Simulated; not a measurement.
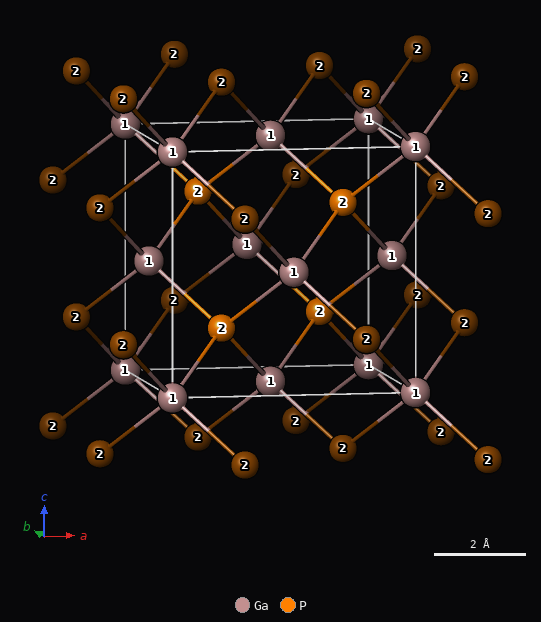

The input geometry (ball-and-stick view of the cell 4 times as large as that of the calculation, set on its symmetry axes, seen slightly off an axis; neighbours outside the cell are drawn fainter; atoms are numbered from 1 in the order of the input).

# Single-point calculation, with input and output: GaP

- system: GaP (F-43m, 2 atoms in the cell)
- method: DFT LDA, scalar-relativistic, plane waves, PAW, no spin polarisation

The structure derives from a Materials Project entry. Figures and captions count atoms from 1; the log counts them from 0 in places.

Input file
```yaml
crystal:
  lattice:
    - [0.0, 2.72581249, 2.72581249]
    - [2.72581249, 0.0, 2.72581249]
    - [2.72581249, 2.72581249, 0.0]
  atoms:
    - { symbol: Ga, position: [0.0, 0.0, 0.0] }
    - { symbol: P, position: [0.75, 0.75, 0.75] }
basis:
  ecutwfc: 420
kpoints:
  mp_grid: { grid: [6, 6, 6] }
hamiltonian:
  xc: lda
scf:
  occupations: { method: gaussian, width: 0.1 }
output:
  forces: true
  stress: true
  eigenvalues: true
```

Hardware: 4 threads of Intel Xeon @ 2.70GHz, 189 GiB of memory available, shared host.

Launched with:
```bash
dft run input.yaml --threads 4 --pin off --max-ram 8192MiB --backend cpu --events-out ev --progress --plain --runs-dir out
```

Log
```
Engine: dft, x86_64-unknown-linux-gnu
Pseudopotentials: kind: paw
Pseudopotential: Ga, paw, valence charge 13, recommended cutoff 420 eV (normal), Ga.paw
Pseudopotential: P, paw, valence charge 5, recommended cutoff 420 eV (normal), P.paw
Functional definition: SPW92
  exchange = slater_x
  correlation = pw_c
Crystal: 2 atoms, lattice volume = 40.506 Å³
Basis set: ecut = 420 eV, 749 PW (Γ)
Bands: 13, of which v1, the nominal top of the filled ones, is band 9 counted from 1 (8 counted from 0)
Symmetry: 24 space group operations
Space group: F-43m (ITA 216), of the structure as read, at distance tolerance 3.4e-5 Å
k-points: 16 of 216 (time reversal used)
Non-local potential: Ga, projectors of the file, l = 0: 2, l = 1: 2, l = 2: 3, l = 3: 1
Non-local potential: P, projectors of the file, l = 0: 2, l = 1: 2, l = 2: 2
PAW form: soft (Blöchl's): semilocal exchange-correlation on the pseudo side does not see the compensation charge
PAW frozen core: Ga, regenerated for the run's functional, and the local potential with it (the file was generated under x = pbe(κ = 0.804, μ = 0.2195149727645171), c = pbe(β = 0.06672455060314922))
PAW frozen core: P, regenerated for the run's functional, and the local potential with it (the file was generated under x = pbe(κ = 0.804, μ = 0.2195149727645171), c = pbe(β = 0.06672455060314922))
PAW one-centre angular grid: Ga, 590 points (default); XC on 64 Gauss nodes
PAW one-centre angular grid: P, 110 points (default); XC on 64 Gauss nodes
Initial density: superposition of atomic densities (neutral atoms: chi_scale 0, normalization atom), corrected by the library's trained network
Initial wavefunctions: pseudopotential atomic-orbital guess
Functional: x = slater, c = lda
SCF iter   1: F=—  HF=-4433.743832 eV  |F-HF|=—  |Δ(HF+E_count)|=         —  Δρ=5.99e-3  dr2=1.48e-2  ethr=1.77e-3  ⟨swp⟩=6.1  Hψ=1343  notcnv=0
preconditioner: auto → none  [insulator: Δε(μ)=1.436 eV  Ē_g=15.495 eV  σ=0.100 eV  W_gap=1.00  n_scr=14 (ndim 8)  ℏωp=24.8 eV  f_vac=0.013  D(μ)=0.00/eV (n_scr^D=0)  ε∞_Penn≈3.6]
SCF iter   2: F=—  HF=-4433.738660 eV  |F-HF|=—  |Δ(HF+E_count)|=   5.17e-3  Δρ=2.97e-3  dr2=1.57e-3  ethr=8.22e-5  ⟨swp⟩=2.0  Hψ=378  notcnv=0
SCF iter   3: F=—  HF=-4433.738241 eV  |F-HF|=—  |Δ(HF+E_count)|=   4.19e-4  Δρ=9.45e-4  dr2=2.77e-4  ethr=8.73e-6  ⟨swp⟩=2.0  Hψ=357  notcnv=0
SCF iter   4: F=—  HF=-4433.738139 eV  |F-HF|=—  |Δ(HF+E_count)|=   1.02e-4  Δρ=3.47e-4  dr2=2.23e-5  ethr=1.54e-6  ⟨swp⟩=2.0  Hψ=352  notcnv=0
SCF iter   5: F=—  HF=-4433.738132 eV  |F-HF|=—  |Δ(HF+E_count)|=   6.94e-6  Δρ=1.84e-5  dr2=9.60e-8  ethr=1.24e-7  ⟨swp⟩=2.9  Hψ=352  notcnv=0
SCF iter   6: F=-4433.738132 eV  HF=-4433.738132 eV  |F-HF|=3.60e-9  |Δ(HF+E_count)|=   7.44e-9  Δρ=3.54e-6  dr2=5.85e-9  ethr=5.33e-10  ⟨swp⟩=4.3  Hψ=1134  notcnv=0
SCF 1 converged in 6 iterations: F = -4433.738132 eV  dr2 = 5.85e-9
  greatest PAW one-centre occupation: 0.994 electrons in one spin orbital (limit 2), on the Ga atom at site 0 (counted from 0), in its partial waves of l = 2
```

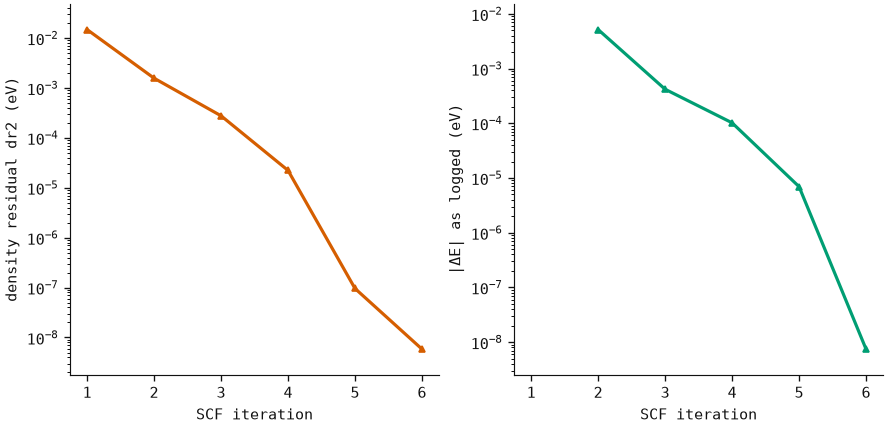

Convergence of the self-consistent field: density residual dr2 and size of the energy change against the SCF iteration. The residual falls at every step.

```
SCF converged after 6 iterations
Free energy (F): -4433.738132 eV
Harris-Foulkes:  -4433.738132 eV  (|F-HF|=3.60e-9)
Internal energy: -4433.738132 eV  (E = F + TS)
E sigma→0 (E₀):  -4433.738132 eV
Fermi energy:    7.584037 eV
--- Per-component energies (eV) ---
  E_band       = -64.518417
  E_kinetic    = 186.677061
  E_local      = -2206.443554  (includes V_loc(G=0)·N_el)
  E_nonlocal   = 462.041858
  E_hartree    = 1017.639460
  E_xc         = -130.083563
  E_vxc        = -119.618000  (∫ρ·V_xc dr)
  E_paw        = -2453.041039  (= ΣΔE_a)
  E_vpaw       = -422.456267  (= ΣTr[D̂ρ^β])
  E_aug_tail   = -0.000116  (compensation charges beyond the density's cutoff)
  E_ewald      = -1312.374071
  E_core_change = 1.845831  (= ΣΔE_core)
  E_smearing   = -0.000000  (= −TS)
  E_closure    = -0.000000  (closes the sum)
  Σ components = -4433.738132   (vs F -4433.738132, Δ=0.00e0)
--- Forces (eV/Å), atoms counted from 1 ---
  atom   1  Ga    -0.00000000     0.00000000     0.00000000
  atom   2  P      0.00000000    -0.00000000    -0.00000000
  max |Σ_I F_I| component: 1.67e-16 eV/Å
--- Stress (GPa, compression-positive) ---
       -2.779286       0.000000      -0.000000
        0.000000      -2.779286       0.000000
       -0.000000       0.000000      -2.779286
  P = ⅓ Tr σ = -2.7793 GPa (-27.793 kbar)
--- Band table (eV; the first three rows and the last of 16) ---
  k-point 0: bands = ["-7.8496", "-7.8496", "-7.8496", "-7.7518", "-7.7518", "-5.6763", "6.8402", "6.8402", "6.8402", "8.4414", "10.6215", "10.6215", "10.6215"]
  k-point 1: bands = ["-7.8707", "-7.8419", "-7.8419", "-7.7517", "-7.7517", "-5.3206", "4.3968", "6.4628", "6.4628", "9.0803", "11.1738", "11.1738", "11.7158"]
  k-point 2: bands = ["-7.9086", "-7.8295", "-7.8295", "-7.7483", "-7.7483", "-4.3693", "1.5638", "5.9225", "5.9225", "8.5621", "11.5538", "11.5538", "14.2394"]
  k-point 15: bands = ["-7.9475", "-7.8048", "-7.7904", "-7.7722", "-7.7388", "-2.6067", "0.1367", "3.4224", "3.5290", "10.1835", "10.3619", "14.2500", "14.2745"]
```

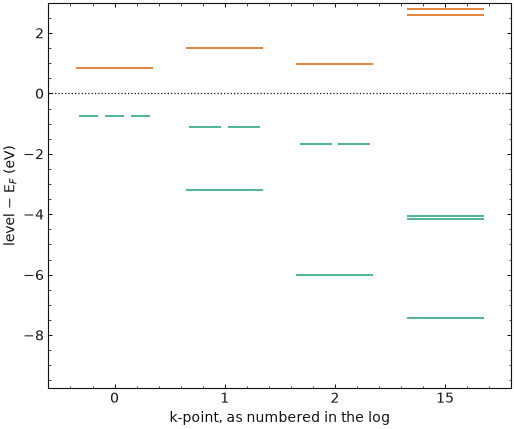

Kohn–Sham levels near the Fermi level (dotted) at the few k-points that the log prints; levels within 0.02 eV of each other stand side by side. Among these points the highest filled and lowest empty levels are 1.60 eV apart; the gap on the full mesh, 1.49 eV, has an edge at a point that isn't printed.

Key numbers

```json
{"quantity": "outcome", "value": "converged"}
{"quantity": "space group (tolerance 0.01 Å)", "value": "F-43m (216)"}
{"quantity": "electrons treated", "value": "18"}
{"quantity": "free energy", "value": "−4433.7381 eV"}
{"quantity": "Fermi energy", "value": "7.584 eV"}
{"quantity": "gap on the k-point mesh", "value": "1.49 eV"}
{"quantity": "pressure", "value": "−2.78 GPa"}
{"quantity": "largest force (length of the vector)", "value": "under 0.001 eV/Å"}
{"quantity": "wall time", "value": "0.96 s (CPU time 2.1 s)"}
{"quantity": "peak memory", "value": "0.32 GiB"}
```
